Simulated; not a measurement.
**BH₂ (doublet): one geometry, many settings at distance B1–H2 = 1.487 Å**

Aim: run BH₂ (doublet) at one geometry under a spread of methods and options, and see what each costs and gives.

Method: the settings change from run to run; program: unnamed code, Gaussian basis.

15 further runs of the same task are left out: 11 that didn't finish, 4 set aside as unsound or not needed.

## 1. The system

The geometry derives from a PBE0/def2-TZVP stationary point (not a proven minimum). One bond is set to the value named and the two fragments are kept rigid.

3 atoms, charge 0, spin multiplicity 2.

Atoms are counted from 1 here; the program's logs count them from 0.

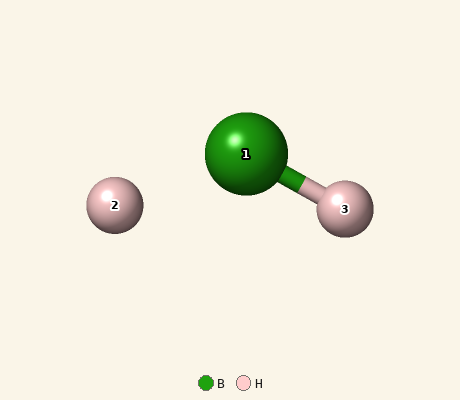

The structure; boron green, hydrogen pink; atoms are numbered from 1 in the order of the file.

## 2. BCCD on UHF/x2c-TZVPPall

Input file in.yaml:

```yaml
crystal:
  periodic: [false, false, false]
  atoms:
    - {symbol: B, position_ang: [0.000000, -0.089937, 0.021010]}
    - {symbol: H, position_ang: [0.000000, 0.545517, -1.323373]}
    - {symbol: H, position_ang: [0.000000, 0.419136, 1.098018]}
basis:
  gaussian: {orbitals: x2c-TZVPPall}
magnetization: {spin_polarized: true, initial_magnetization: 1}
hamiltonian: {pseudopotentials: {relativity: none}}
correlation: {method: bccd, electrons: outside_noble_gas, diis_vectors: 1}
output: {forces: true}
```

Run with:

```bash
dft run in.yaml --threads 1 --pin off --events-out ev --progress --plain --max-ram 2393MiB
```

Standard output:

```text
Functional definition: HF
  name "HF"
  cite "Fock, Z. Phys. 61, 126 (1930) doi:10.1007/BF01340294"
  parent pbe
  exchange = exact_x
  correlation = 0
339 factors; integrals over basis functions are off by at most 1.4e-3 eV
mean field evaluation 1: about -699.3543 eV, gradient 7.3e0 eV
mean field evaluation 2: about -699.3543 eV, gradient 7.3e0 eV
mean field evaluation 4: about -700.2052 eV, gradient 8.3e-1 eV
mean field evaluation 8: about -700.2253 eV, gradient 4.2e-3 eV
mean field evaluation 16: about -700.2246 eV, gradient 1.9e-1 eV
mean field evaluation 32: about -698.8720 eV, gradient 5.9e-2 eV
mean field -700.22534574 eV, -25.7328068262 hartree, gradient 5.8e-6 eV, S^2 0.753658; 3 other end points of the search recorded, 0 dependent functions left out
determinant -700.22534574 eV, -25.7328068262 hartree, with singles and doubles -703.11161393 eV, -25.8388752258 hartree
determinant -698.87234872 eV, -25.6830851026 hartree, with singles and doubles -701.89357316 eV, -25.7941130531 hartree
1 core orbitals not correlated: weight in the atoms' cores, before any rotation towards them, 1.000 or more for the frozen orbitals, at most 0.000 for the correlated occupied ones
reference -700.22534574 eV, -25.7328068262 hartree; 3, 2 occupied and 55, 56 virtual orbitals, 339 factors
second order -2.25496208 eV of doubles, -0.00000000 eV of singles
cycle   1  -2.79830070 eV  change   -2.0e-1 eV  update   1.6e-2
cycle   2  -2.80345354 eV  change   -5.2e-3 eV  update   4.9e-3
cycle   3  -2.80559555 eV  change   -2.1e-3 eV  update   2.1e-3
cycle   4  -2.80625533 eV  change   -6.6e-4 eV  update   7.2e-4
cycle   5  -2.80633574 eV  change   -8.0e-5 eV  update   3.1e-4
cycle   6  -2.80633553 eV  change    2.0e-7 eV  update   1.4e-4
cycle   7  -2.80632467 eV  change    1.1e-5 eV  update   6.8e-5
cycle   8  -2.80631718 eV  change    7.5e-6 eV  update   3.4e-5
cycle   9  -2.80631228 eV  change    4.9e-6 eV  update   1.7e-5
cycle  10  -2.80630911 eV  change    3.2e-6 eV  update   9.4e-6
cycle  11  -2.80630726 eV  change    1.9e-6 eV  update   5.1e-6
cycle  12  -2.80630636 eV  change    9.0e-7 eV  update   3.0e-6
cycle  13  -2.80630602 eV  change    3.4e-7 eV  update   1.8e-6
cycle  14  -2.80630597 eV  change    5.2e-8 eV  update   1.2e-6
cycle  15  -2.80630606 eV  change   -9.2e-8 eV  update   6.7e-7
the calculation of the forces begins
WARN: the results are in doubt because the basis set is contracted for relativity, which is off
Total energy: -703.03165180 eV, -25.8359366717 hartree
Atom 0 at     0.000000    -0.089937     0.021010 Å, force     0.000000     1.278542    -3.199171 eV/Å
Atom 1 at     0.000000     0.545517    -1.323373 Å, force    -0.000000    -1.414346     3.315955 eV/Å
Atom 2 at     0.000000     0.419136     1.098018 Å, force    -0.000000     0.135804    -0.116784 eV/Å
Dipole moment:    -0.000000     0.073765     0.075247 e Å
In doubt: the basis set is contracted for relativity, which is off
```

Run time: 3.2 s. Hardware: 1 thread of Arm Neoverse V2, shared host; peak memory 0.26 GiB.

From the report: ⟨S²⟩ of the determinant 0.754 (pure doublet: 0.75); correlation -2.8063 eV; largest double amplitude 0.04. The program marks this result as in doubt; its last lines say why.

## 3. BCCD(T)/aug-cc-pVDZ

Input file in.yaml:

```yaml
crystal:
  periodic: [false, false, false]
  atoms:
    - {symbol: B, position_ang: [0.000000, -0.089937, 0.021010]}
    - {symbol: H, position_ang: [0.000000, 0.545517, -1.323373]}
    - {symbol: H, position_ang: [0.000000, 0.419136, 1.098018]}
basis:
  gaussian: {orbitals: aug-cc-pVDZ}
magnetization: {spin_polarized: false, initial_magnetization: 1}
hamiltonian: {xc: {name: r2SCAN}, pseudopotentials: {relativity: scalar}}
correlation: {method: bccd_t, electrons: all, diis_vectors: 4}
scf: {omitted_lower_state_checks: [cluster_reference]}
```

Same command.

Standard output:

```text
Functional definition: r2SCAN
  name "r2SCAN"
  cite "Furness, Kaplan, Ning, Perdew & Sun, J. Phys. Chem. Lett. 11, 8208 (2020) doi:10.1021/acs.jpclett.0c02405"
  cite "Furness, Kaplan, Ning, Perdew & Sun, J. Phys. Chem. Lett. 11, 9248 (2020) doi:10.1021/acs.jpclett.0c03077"
  parent r2scan
  parameter k0 = 0.174
  parameter k1 = 0.065
  parameter a1 = 4.9479
  exchange = r2scan_x(k0 = k0, k1 = k1, a1 = a1)
  correlation = r2scan_c
these checks for a lower state are left out or cut short: cluster_reference
396 factors; integrals over basis functions are off by at most 1.0e-3 eV
mean field evaluation 1: about -704.0934 eV, gradient 9.5e0 eV
mean field evaluation 2: about -704.0893 eV, gradient 9.5e0 eV
mean field evaluation 4: about -704.5234 eV, gradient 1.4e0 eV
mean field evaluation 8: about -704.5335 eV, gradient 3.1e-3 eV
mean field evaluation 16: about -703.8610 eV, gradient 3.2e0 eV
mean field -704.53351880 eV, -25.8911292659 hartree, gradient 2.1e-6 eV, S^2 0.750000; 2 other end points of the search recorded, 0 dependent functions left out
reference -700.12101220 eV, -25.7289726392 hartree; 4, 3 occupied and 37, 38 virtual orbitals, 396 factors
second order -2.03037009 eV of doubles, -0.09715973 eV of singles
cycle   1  -2.52828126 eV  change   -4.0e-1 eV  update   4.6e-2
cycle   2  -2.67675931 eV  change   -1.5e-1 eV  update   1.7e-2
cycle   3  -2.68645330 eV  change   -9.7e-3 eV  update   4.9e-3
cycle   4  -2.68734405 eV  change   -8.9e-4 eV  update   1.6e-3
cycle   5  -2.68726896 eV  change    7.5e-5 eV  update   6.4e-4
cycle   6  -2.68733444 eV  change   -6.5e-5 eV  update   2.1e-4
cycle   7  -2.68738982 eV  change   -5.5e-5 eV  update   9.5e-5
cycle   8  -2.68738036 eV  change    9.5e-6 eV  update   4.0e-5
cycle   9  -2.68736580 eV  change    1.5e-5 eV  update   1.9e-5
cycle  10  -2.68735669 eV  change    9.1e-6 eV  update   7.7e-6
cycle  11  -2.68735498 eV  change    1.7e-6 eV  update   3.0e-6
perturbative correction -0.04823576 eV, -0.0017726314 hartree
Total energy: -702.85660293 eV, -25.8295037444 hartree
Relativity: scalar
Checks for a lower state left out: cluster_reference
```

It took 1.5 s on 1 thread of Arm Neoverse V2, shared host.

From the report: correlation -2.7356 eV; largest double amplitude 0.04.

## 4. CCSDT(Q) on ROHF/aug-cc-pVDZ

Input file in.yaml:

```yaml
crystal:
  periodic: [false, false, false]
  atoms:
    - {symbol: B, position_ang: [0.000000, -0.089937, 0.021010]}
    - {symbol: H, position_ang: [0.000000, 0.545517, -1.323373]}
    - {symbol: H, position_ang: [0.000000, 0.419136, 1.098018]}
basis:
  gaussian: {orbitals: aug-cc-pVDZ}
magnetization: {spin_polarized: false, initial_magnetization: 1}
correlation: {method: ccsdt_q, electrons: outside_noble_gas}
accuracy: high
output: {forces: true}
```

Launched as before.

Standard output:

```text
Functional definition: HF
  name "HF"
  cite "Fock, Z. Phys. 61, 126 (1930) doi:10.1007/BF01340294"
  parent pbe
  exchange = exact_x
  correlation = 0
750 factors; integrals over basis functions are off by at most 2.4e-9 eV
mean field evaluation 1: about -699.2030 eV, gradient 8.3e0 eV
mean field evaluation 2: about -699.2027 eV, gradient 8.3e0 eV
mean field evaluation 4: about -700.0354 eV, gradient 6.0e-1 eV
mean field evaluation 8: about -700.0422 eV, gradient 1.2e-3 eV
mean field evaluation 16: about -700.0416 eV, gradient 2.5e-1 eV
mean field evaluation 32: about -699.2722 eV, gradient 3.3e0 eV
mean field evaluation 64: about -698.5467 eV, gradient 4.7e-2 eV
mean field -700.04222450 eV, -25.7260772448 hartree, gradient 9.2e-9 eV, S^2 0.750000; 5 other end points of the search recorded, 0 dependent functions left out
mean field evaluation 96: about -700.0727 eV, gradient 3.8e-1 eV
determinant -700.04222450 eV, -25.7260772448 hartree, with singles and doubles -702.60688194 eV, -25.8203266673 hartree
determinant -698.54674441 eV, -25.6711193649 hartree, with singles and doubles -701.39296728 eV, -25.7757161262 hartree
1 core orbitals not correlated: weight in the atoms' cores, before any rotation towards them, 1.000 or more for the frozen orbitals, at most 0.000 for the correlated occupied ones
reference -700.04222450 eV, -25.7260772448 hartree; 3, 2 occupied and 37, 38 virtual orbitals, 750 factors
second order -1.92694455 eV of doubles, -0.02344558 eV of singles
cycle   1  -2.37028808 eV  change   -4.2e-1 eV  update   5.2e-2
cycle   2  -2.59537705 eV  change   -2.3e-1 eV  update   2.3e-2
cycle   3  -2.61040663 eV  change   -1.5e-2 eV  update   7.2e-3
cycle   4  -2.61411369 eV  change   -3.7e-3 eV  update   2.9e-3
cycle   5  -2.61356550 eV  change    5.5e-4 eV  update   1.2e-3
cycle   6  -2.61356362 eV  change    1.9e-6 eV  update   4.8e-4
cycle   7  -2.61389066 eV  change   -3.3e-4 eV  update   2.2e-4
cycle   8  -2.61390122 eV  change   -1.1e-5 eV  update   1.0e-4
cycle   9  -2.61382819 eV  change    7.3e-5 eV  update   4.8e-5
cycle  10  -2.61383281 eV  change   -4.6e-6 eV  update   2.1e-5
cycle  11  -2.61384189 eV  change   -9.1e-6 eV  update   9.2e-6
cycle  12  -2.61384272 eV  change   -8.2e-7 eV  update   3.8e-6
cycle  13  -2.61384086 eV  change    1.9e-6 eV  update   1.9e-6
cycle  14  -2.61383906 eV  change    1.8e-6 eV  update   8.0e-7
cycle  15  -2.61383892 eV  change    1.4e-7 eV  update   3.7e-7
cycle  16  -2.61383902 eV  change   -1.0e-7 eV  update   1.7e-7
cycle  17  -2.61383906 eV  change   -3.8e-8 eV  update   8.6e-8
cycle  18  -2.61383906 eV  change   2.8e-10 eV  update   4.1e-8
cycle  19  -2.61383903 eV  change    2.8e-8 eV  update   2.1e-8
cycle  20  -2.61383902 eV  change    1.0e-8 eV  update   1.4e-8
cycle  21  -2.61383901 eV  change    1.4e-8 eV  update   1.4e-8
cycle  22  -2.61383900 eV  change    6.7e-9 eV  update   5.2e-9
cycle  23  -2.61383900 eV  change    2.7e-9 eV  update   2.1e-9
cycle  24  -2.61383900 eV  change   2.2e-11 eV  update  8.9e-10
cycle  25  -2.61383900 eV  change  -2.4e-10 eV  update  4.1e-10
perturbative correction -0.00080404 eV, -0.0000295481 hartree
the calculation of the forces begins
Total energy: -702.65686755 eV, -25.8221636044 hartree
Atom 0 at     0.000000    -0.089937     0.021010 Å, force     0.000000     1.004823    -3.417281 eV/Å
Atom 1 at     0.000000     0.545517    -1.323373 Å, force    -0.000000    -1.328775     3.130507 eV/Å
Atom 2 at     0.000000     0.419136     1.098018 Å, force    -0.000000     0.323952     0.286774 eV/Å
Dipole moment:    -0.000000     0.068985     0.077496 e Å
```

Wall time 54 s (1 thread of Arm Neoverse V2, shared host); peak memory 1.4 GiB.

From the report: correlation -2.6146 eV; T1 0.017; largest double amplitude 0.05.

## 5. The runs in one table

Where basis and cores are those of an earlier FCI/aug-cc-pVDZ run (-702.6571 eV), and the state is the same kind, the miss against it is given. † marks a result that the program doubts.

```tsv
level	correlated	functions	energy (eV)	from FCI (meV)	time
BCCD on UHF/x2c-TZVPPall †	outside noble gas	59	-703.0317		3.2 s
BCCD(T)/aug-cc-pVDZ (on r2SCAN orbitals, relativity set)	all	41	-702.8566		1.5 s
CCSDT(Q) on ROHF/aug-cc-pVDZ	outside noble gas	41	-702.6569	0.2	54 s
```

## 6. Summary of results

| quantity | value |
| --- | --- |
| runs | 3 |
| quickest | BCCD(T)/aug-cc-pVDZ (on r2SCAN orbitals, relativity set), 1.5 s |
| slowest | CCSDT(Q) on ROHF/aug-cc-pVDZ, 54 s |

What this shows: Total energies in different bases, with other cores or another treatment of relativity can't be set against each other. CCSDT(Q) on ROHF/aug-cc-pVDZ took 35 times as long as BCCD(T)/aug-cc-pVDZ (on r2SCAN orbitals, relativity set); the jobs differ in more than the method.
